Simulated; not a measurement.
# Spectral function of trilayer ScCl

Three sheets of ScCl, cut from the crystal (space group R3̄m), with relaxed atoms (a = 3.403 Å in the plane). On the left, the states along lines of the zone; on the right, cuts at fixed wave vector, each scaled to its own maximum. Calculated with the PBEsol functional (a plane-wave cutoff of 420 eV and 12 × 12 × 1 k-points). Zero is the Fermi level.

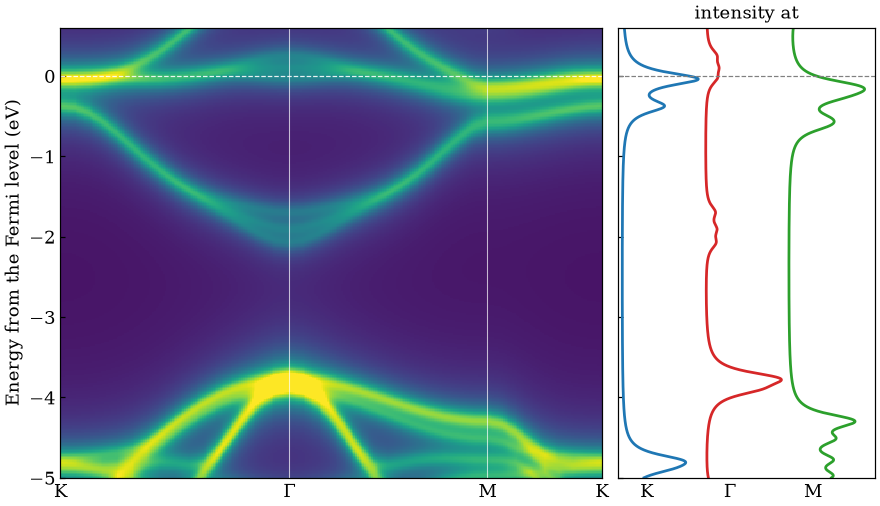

Bands cross the Fermi level on this path, so the sheet is a metal in this calculation. Read downwards, the filled peaks at M begin at −0.17, −0.57, −4.30 and −4.51 eV.

For this picture levels are drawn 200 meV wide (full width at half height), and joined by number between the computed points, so a crossing can look like a narrow gap; bright means much weight. The map holds no matrix elements and no lifetime beyond the drawn width, so a measured spectrum would differ in brightness. Photoemission itself sees only the part below zero. Whether ScCl takes this crystal structure at room conditions isn't tested here. The run leaves spins out, which could split the bands at the Fermi level. Spin–orbit coupling is left out.

Measured cost: 16 s on 4 threads of Intel Xeon Platinum 8375C at 2.90GHz (Ice Lake), shared host (SCF, states at listed k-points, fields at the nuclei and DOS, PBEsol, ScCl, 12 atoms, k-mesh 12×12×1, cutoff 420 eV).
